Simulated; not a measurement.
**Nd²⁺: atomic calculation**

- system: the Nd²⁺ ion in the configuration [Xe] 4f4.
- method: scalar-relativistic Kohn-Sham, BLYP, spin-unpolarised, spherical densities, finite nucleus (the in-house radial solver)

### The input
```
Z 60
configuration [Xe] 4f4
relativity scalar-relativistic
functional b88,lyp
spin unpolarised
nucleus finite rms 4.9123 fm
c 137.035999084
```

Energies in input and log are in hartree, lengths in bohr (the nuclear radius in fm).

### The program's output
```
1s      1   2.0000       -1595.51751672
2s      1   2.0000        -258.46547699
2p      1   6.0000        -231.13297481
3s      1   2.0000         -56.42946568
3p      1   6.0000         -47.80861312
3d      1  10.0000         -35.84023436
4s      1   2.0000         -11.58877119
4p      1   6.0000          -8.76539475
4d      1  10.0000          -4.75208293
4f      1   4.0000          -0.53070019
5s      1   2.0000          -1.95744542
5p      1   6.0000          -1.27877967
Etot -9623.6194435972
Ekin 10241.879639651359
Encl -23344.11556745996
Eh 3701.220019840444
Exc -222.60353562904075
err 1.966519214984061e-09
it 15
```

### Orbitals

```csv
orbital,occupation,energy (eV),⟨r⟩ (bohr),outer maximum (bohr)
1s,2,−43416.2,0.02363,0.0151
2s,2,−7033.2,0.1010,0.0855
2p,6,−6289.4,0.08879,0.0689
3s,2,−1535.5,0.2664,0.244
3p,6,−1300.9,0.2645,0.239
3d,10,−975.262,0.2417,0.196
4s,2,−315.347,0.6074,0.565
4p,6,−238.519,0.6433,0.590
4d,10,−129.311,0.7074,0.618
5s,2,−53.265,1.470,1.32
5p,6,−34.797,1.717,1.50
4f,4,−14.441,1.089,0.663
```

### Slater integrals of the outer shells (hartree)

```
 integral   value
F0(4f,4f)  0.8710
F2(4f,4f)  0.3957
F4(4f,4f)  0.2448
F6(4f,4f)  0.1752
F0(4f,5p)  0.6094
F2(4f,5p)  0.2272
G2(4f,5p)  0.1382
G4(4f,5p)  0.1025
F0(4f,5s)  0.6821
G3(4f,5s)  0.1512
F0(4f,4d)  1.0303
F2(4f,4d)  0.4747
F4(4f,4d)  0.2990
G1(4f,4d)  0.5575
```

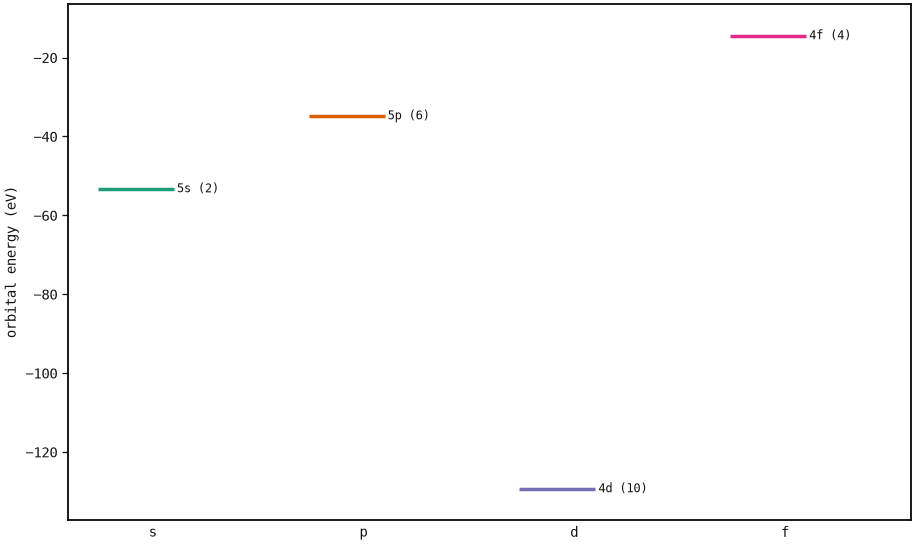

*The outer levels are drawn by angular momentum (occupations in brackets).*

The highest occupied level is 4f at −14.4 eV. From the top down the occupied levels run 4f (−14.4 eV), 5p (−34.8 eV), 5s (−53.3 eV), 4d (−129.3 eV).

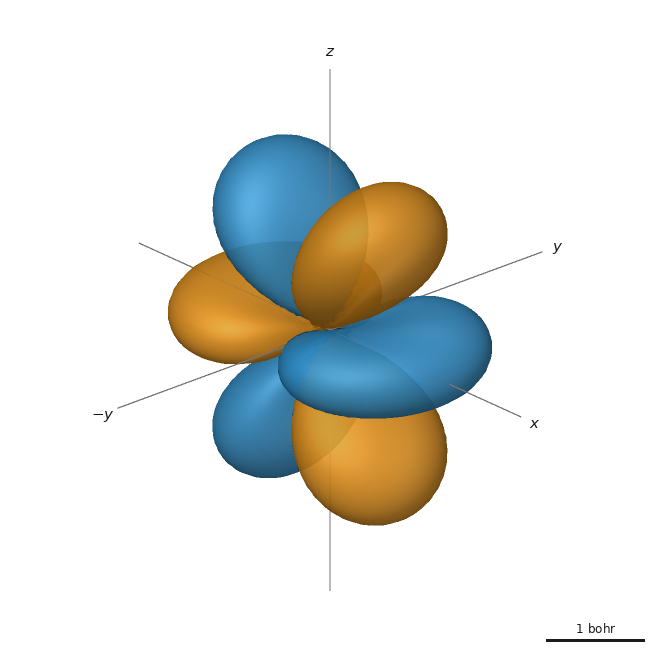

*The 4f(xz²) orbital. The radial function comes from the spherical calculation and is multiplied by a real spherical harmonic; the overall sign is chosen so that the largest lobe of P(r) is positive; at the scalar-relativistic level it is the large component. The surface of constant |ψ| that holds about 85 % of the electron is drawn, orange where ψ is positive and blue where it is negative.*

It has the nodal plane yz and two cones about z and no radial node. The maximum of P² lies at 0.663 bohr, ⟨r⟩ = 1.09 bohr, 90 % of the charge lies within 1.93 bohr, and the eigenvalue is −14.4 eV, with 4 electrons in the shell.

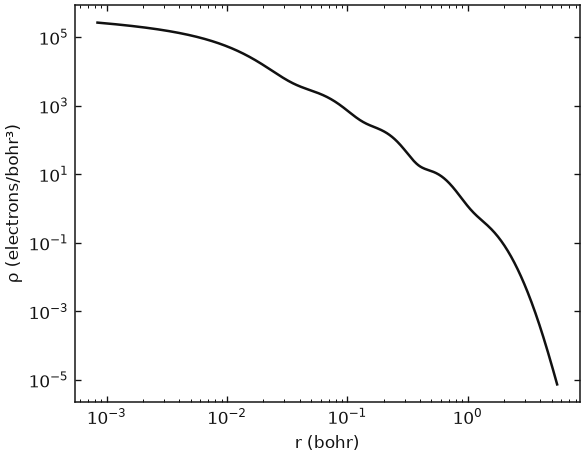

*The electron density ρ(r) on a logarithmic scale.*

The density falls from 270000 electrons/bohr³ at the inner end (r = 0.00084 bohr) to 0.001 at r = 3.62 bohr, a common measure of the size of an atom or ion. The steps in the slope mark the shells; the radial density has its minima at 0.032, 0.13 and 0.41 bohr.

### Results in brief

- outcome: converged
- total energy: −9623.6194 hartree
- kinetic energy: 10241.8796 hartree
- electron–nucleus energy: −23344.1156 hartree
- Hartree energy: 3701.2200 hartree
- exchange–correlation energy: −222.603536 hartree
- radius at density 0.001 e/bohr³: 3.62 bohr
- SCF iterations: 15
- hardware: 1 CPU thread, shared host

The run behind this took 0.12 s (wall time) on one thread (processor not recorded).
